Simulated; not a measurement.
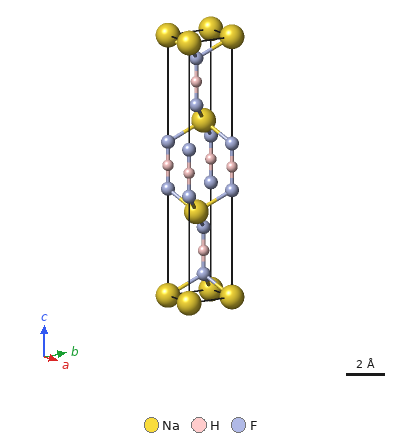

Fig. 1: The input geometry (ball-and-stick view of the cell 3 times as large as that of the calculation, set on its symmetry axes, seen slightly off an axis). An atom can appear more than once, as a periodic image.

Field-gradient calculation, with input and output: NaHF₂

- system: NaHF₂ (R-3m, 4 atoms in the cell)
- method: DFT, LDA, all-electron PAW with datasets made for the crystal, scalar-relativistic, no spin polarisation

The structure derives from an entry of the Crystallography Open Database. Its volume is 0.98 times that of the source entry. It belongs to a series of runs on one base structure; here: volume scaled by 0.98, crystal datasets.

Input file:
```yaml
crystal:
  lattice:
    - [1.7168445641, 0.9912206713, 4.6077364003]
    - [-1.7168445641, 0.9912206713, 4.6077364003]
    - [0.0, -1.9824413425, 4.6077364003]
  atoms:
    - { symbol: Na, position: [0.0, 0.0, 0.0] }
    - { symbol: H, position: [0.5, 0.5, 0.5] }
    - { symbol: F, position: [0.41, 0.41, 0.41] }
    - { symbol: F, position: [0.59, 0.59, 0.59] }
kpoints:
  mp_grid: { grid: [10, 10, 10] }
scf:
  occupations: { method: fermi_dirac, width: 0.02 }
hamiltonian:
  xc: lda
  pseudopotentials: { kind: all_electron, datasets: crystal }
output:
  forces: true
  stress: true
  eigenvalues: true
  efg: { contact_densities: true }
```

Launch command:
```bash
dft run input.yaml --threads 1 --pin off --max-ram 4096MiB --backend cpu --events-out ev --progress --plain --runs-dir out
```

What the program printed:
```
basis.fft_grid_basis auto: the FFT boxes are laid along the combinations [[1, 0, -1], [0, 1, -1], [0, 0, 1]] of the cell's own vectors, 3.434, 3.434 and 5.016 Å long. The dense box has 30×30×45 points. Along the cell's own vectors, as sized, it would have 45×45×45, 2.25 times as many. Of the 12 symmetry operations that the crystal satisfies within crystal.symmetry.tolerance (time reversal apart; of a slab, those that keep its plane) the dense box along the cell's own vectors carries 12, and the one as laid loses 8 of those. basis.fft_grid_basis: typed keeps the cell's own vectors: state it where this run's energies or levels are differenced outside the engine with another run's, or held beside a run that keeps those vectors.
hamiltonian.pseudopotentials.datasets: crystal makes datasets for this crystal and solves the spheres of its atoms anew in each pass: cutoff 660.0 eV, the density's 2640.0 eV; recipe d976a129522f.33, for an error of 0.50 meV an atom under PBE, 2.0 meV for the cell; an energy difference from a run of another recipe may be off by several times the error for the cell, under r2SCAN by more, where some 0.1 meV an atom stays at smaller errors; H in spheres of 0.455 Å, 1 of its electrons in bands; F in spheres of 0.783 Å, 7 of its electrons in bands; Na in spheres of 1.376 Å, 9 of its electrons in bands
Engine: dft, aarch64-unknown-linux-gnu
Pseudopotentials: kind: all_electron
Pseudopotential: Na, paw, valence charge 9, recommended cutoff 660 eV (normal), crystal/all_electron/lda/scalar/gaussian/Na, Koelling and Harmon's equation, gaussian nucleus
Pseudopotential: H, paw, valence charge 1, recommended cutoff 660 eV (normal), crystal/all_electron/lda/scalar/gaussian/H, Koelling and Harmon's equation, gaussian nucleus
Pseudopotential: F, paw, valence charge 7, recommended cutoff 660 eV (normal), crystal/all_electron/lda/scalar/gaussian/F, Koelling and Harmon's equation, gaussian nucleus
Functional definition: SPW92
  exchange = slater_x
  correlation = pw_c
Crystal: 4 atoms, lattice volume = 47.048 Å³
Basis set: ecut = 660 eV, 1813 PW (Γ), FFT grids on a1−a3, a2−a3, a3
Bands: 16, of which v1, the nominal top of the filled ones, is band 12 counted from 1 (11 counted from 0)
Symmetry: 12 space group operations
Space group: R-3m (ITA 166), of the structure as read, at distance tolerance 3.6e-5 Å
k-points: 116 of 1000
Non-local potential: Na, projectors of the file, l = 0: 2, l = 1: 2
Non-local potential: H, projectors of the file, l = 0: 1, l = 1: 1
Non-local potential: F, projectors of the file, l = 0: 1, l = 1: 2
PAW form: soft (Blöchl's): semilocal exchange-correlation on the pseudo side does not see the compensation charge
PAW one-centre angular grid: Na, 110 points (default); XC on its mesh's 2019 points in the sphere
PAW one-centre angular grid: H, 110 points (default); XC on its mesh's 1897 points in the sphere
PAW one-centre angular grid: F, 110 points (default); XC on its mesh's 1849 points in the sphere
Initial density: superposition of atomic densities (neutral atoms: chi_scale 0, normalization atom)
Initial wavefunctions: pseudopotential atomic-orbital guess
Functional: x = slater, c = lda
iter 1 solved again at ethr=1.61e-2 eV; its pass at ethr=1.00e-1 eV (dr2=3.86e0 eV) is discarded
SCF iter   1: F=—  HF=-9828.918355 eV  |F-HF|=—  |Δ(HF+E_count)|=         —  Δρ=9.20e-2  dr2=3.71e0  ethr=1.61e-2  ⟨swp⟩=2.3  Hψ=9951  notcnv=0
preconditioner: auto → none  [insulator: Δε(μ)=8.204 eV  Ē_g=22.517 eV  σ=0.020 eV  W_gap=1.00  n_scr=14 (ndim 8)  ℏωp=25.4 eV  f_vac=0.042  D(μ)=0.00/eV (n_scr^D=0)  ε∞_Penn≈2.3]
SCF iter   2: F=—  HF=-9827.911714 eV  |F-HF|=—  |Δ(HF+E_count)|=    1.01e0  Δρ=6.20e-2  dr2=6.91e-1  ethr=1.55e-2  ⟨swp⟩=3.3  Hψ=4938  notcnv=0  defer=3
iter 3 solved again at ethr=2.19e-4 eV; its pass at ethr=2.88e-3 eV (dr2=5.26e-2 eV) is discarded
SCF iter   3: F=—  HF=-9827.717594 eV  |F-HF|=—  |Δ(HF+E_count)|=   1.94e-1  Δρ=1.35e-2  dr2=5.25e-2  ethr=2.19e-4  ⟨swp⟩=2.4  Hψ=9333  notcnv=0  defer=12
SCF iter   4: F=—  HF=-9827.706431 eV  |F-HF|=—  |Δ(HF+E_count)|=   1.12e-2  Δρ=1.54e-3  dr2=7.16e-4  ethr=2.19e-4  ⟨swp⟩=2.1  Hψ=3724  notcnv=0  defer=7
SCF iter   5: F=—  HF=-9827.707083 eV  |F-HF|=—  |Δ(HF+E_count)|=   6.53e-4  Δρ=4.31e-4  dr2=3.79e-5  ethr=2.99e-6  ⟨swp⟩=3.5  Hψ=5291  notcnv=0  defer=19
SCF iter   6: F=—  HF=-9827.707086 eV  |F-HF|=—  |Δ(HF+E_count)|=   2.91e-6  Δρ=1.46e-4  dr2=2.39e-6  ethr=1.58e-7  ⟨swp⟩=3.0  Hψ=3918  notcnv=0  defer=4
SCF iter   7: F=—  HF=-9827.707089 eV  |F-HF|=—  |Δ(HF+E_count)|=   2.20e-6  Δρ=1.56e-5  dr2=7.65e-8  ethr=9.96e-9  ⟨swp⟩=2.8  Hψ=3451  notcnv=0  defer=3
SCF iter   8: F=-9827.707088 eV  HF=-9827.707088 eV  |F-HF|=7.71e-9  |Δ(HF+E_count)|=   6.13e-8  Δρ=6.01e-6  dr2=1.09e-8  ethr=3.19e-10  ⟨swp⟩=3.4  Hψ=4614  notcnv=0  defer=3
SCF 1 converged in 8 iterations: F = -9827.707089 eV  dr2 = 1.09e-8
  Residual-converged pass: ⟨swp⟩=3.2  Hψ=3659  notcnv=0  max |occ|·‖R‖ = 6.5e-6 eV (tolerance 6.7e-6 eV)  dr2=1.07e-8  dr2_onsite=8.93e-9  max |Δocc| = 0.0e0
  greatest PAW one-centre occupation: 0.993 electrons in one spin orbital (limit 2), on the Na atom at site 0 (counted from 0), in its partial waves of l = 1
SCF converged after 8 iterations
Free energy (F): -9827.707089 eV
Harris-Foulkes:  -9827.707089 eV  (|F-HF|=7.71e-9)
Internal energy: -9827.707089 eV  (E = F + TS)
E sigma→0 (E₀):  -9827.707089 eV
Past the cutoff: the bands carry plane waves up to 1.75 times it, of which those up to 1.5 times it add -0.000080 eV an atom, each by itself; the spheres take 0.000097 eV an atom off the energy for waves past 1.75 times it
By the cutoff:   a pressure is off by up to 0.006 GPa (1.2 times the spheres' own share and the shells' term, over an atom's volume, and 0.004 GPa: a bound that held against runs at twice the plane waves)
Past the cutoffs: a stress includes 0.0010 GPa for waves and charges beyond them, in addition to the slope of what the spheres take
In the spheres:  the bands' charges fall short by 1.3e-7 e at most (sound up to 1e-3)
Fermi energy:    1.127362 eV
--- Per-component energies (eV) ---
  E_band       = -341.127313
  E_kinetic    = 486.675701
  E_local      = -1880.187516  (includes V_loc(G=0)·N_el)
  E_nonlocal   = -497.054878
  E_hartree    = 835.870348
  E_xc         = -180.756404
  E_vxc        = -236.796645  (∫ρ·V_xc dr)
  E_paw        = -9991.482300  (= ΣΔE_a)
  E_vpaw       = -2643.872466  (= ΣTr[D̂ρ^β])
  E_ewald      = -1359.143849
  E_smearing   = -0.000000  (= −TS)
  E_closure    = 2758.371810  (closes the sum)
  Σ components = -9827.707089   (vs F -9827.707089, Δ=0.00e0)
  The terms above E_closure are by the made datasets' own strengths, without shells solved beside the bands.
--- Forces (eV/Å), atoms counted from 1 ---
  atom   1  Na    -0.00000000     0.00000000    -0.00000000
  atom   2  H     -0.00000000     0.00000000     0.00000000
  atom   3  F      0.00000000     0.00000000     2.12349092
  atom   4  F     -0.00000000    -0.00000000    -2.12349092
  max |Σ_I F_I| component: 4.44e-16 eV/Å
--- Stress (GPa, compression-positive) ---
       -0.780836       0.000000       0.000000
        0.000000      -0.780836      -0.000000
        0.000000      -0.000000     -17.108405
  P = ⅓ Tr σ = -6.2234 GPa (-62.234 kbar)
--- PAW observables at the nuclei: V_zz in 10²¹ V/m², potentials from the cell's mean, atoms counted from 1 ---
  atom   1  Na V_zz =    +0.797642   η = 0.0000   by run symmetry: allowed
            electrostatic potential = -972.272167 V   contact ρ = 5839.260261 e/Å³
  atom   2  H  V_zz =    -0.134586   η = 0.0000   by run symmetry: allowed
            electrostatic potential = -31.303819 V   contact ρ = 1.758711 e/Å³
  atom   3  F  V_zz =   +11.420037   η = 0.0000   by run symmetry: allowed
            electrostatic potential = -729.795856 V   contact ρ = 3085.417731 e/Å³
  atom   4  F  V_zz =   +11.420037   η = 0.0000   by run symmetry: allowed
            electrostatic potential = -729.795856 V   contact ρ = 3085.417731 e/Å³
--- Band table (eV; the first three rows and the last of 116) ---
  k-point 0: bands = ["-47.6180", "-21.7992", "-21.1789", "-20.1033", "-20.1033", "-19.8244", "-6.5613", "-2.4492", "-2.4492", "-2.4226", "-2.4226", "-2.3974", "4.3105", "10.8172"]
  k-point 1: bands = ["-47.6174", "-21.8105", "-21.1583", "-20.1055", "-20.0837", "-19.8477", "-6.5218", "-2.6422", "-2.4935", "-2.4584", "-2.4388", "-2.3230", "4.5790", "10.9423"]
  k-point 2: bands = ["-47.6158", "-21.8385", "-21.1006", "-20.1113", "-20.0386", "-19.9079", "-6.4162", "-2.9931", "-2.6165", "-2.4862", "-2.4769", "-2.3122", "5.2925", "11.2339"]
  k-point 115: bands = ["-47.6180", "-21.7713", "-21.1256", "-20.1032", "-20.1032", "-19.9491", "-5.8582", "-3.4552", "-2.7454", "-2.7454", "-2.1084", "-2.1084", "6.0468", "7.8226"]
```

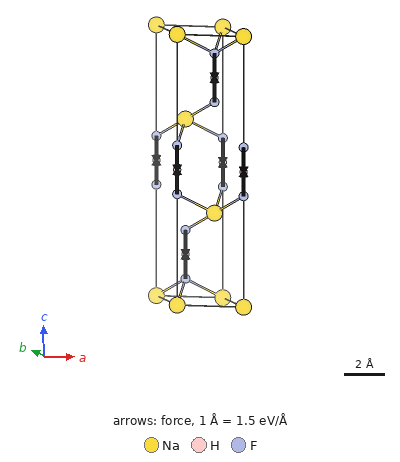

Fig. 2: Forces on the atoms as black arrows (ball-and-stick view of the cell 3 times as large as that of the calculation, set on its symmetry axes, seen slightly off an axis). The largest act on F3, F4 (2.12 eV/Å). Atoms are counted from 1 in the order of the input and aren't labelled in the picture. The geometry is not a stationary point of this energy.

Results in brief:

| quantity | value |
| --- | --- |
| outcome | converged |
| space group (tolerance 0.01 Å) | R-3m (166) |
| electrons in bands (core shells apart) | 24 |
| free energy | −9827.7071 eV |
| Fermi energy | 1.127 eV |
| gap on the k-point mesh | 6.42 eV |
| pressure | −6.22 GPa |
| field gradient V_zz (10²¹ V/m²) | Na 0.80, H −0.13, F 11.42, F 11.42 |
| largest force (length of the vector) | 2.123 eV/Å |
| hardware | 1 thread of Arm Neoverse V1, 24 GiB of memory available, shared host |
| wall time | 37 s |
| peak memory | 1.1 GiB |
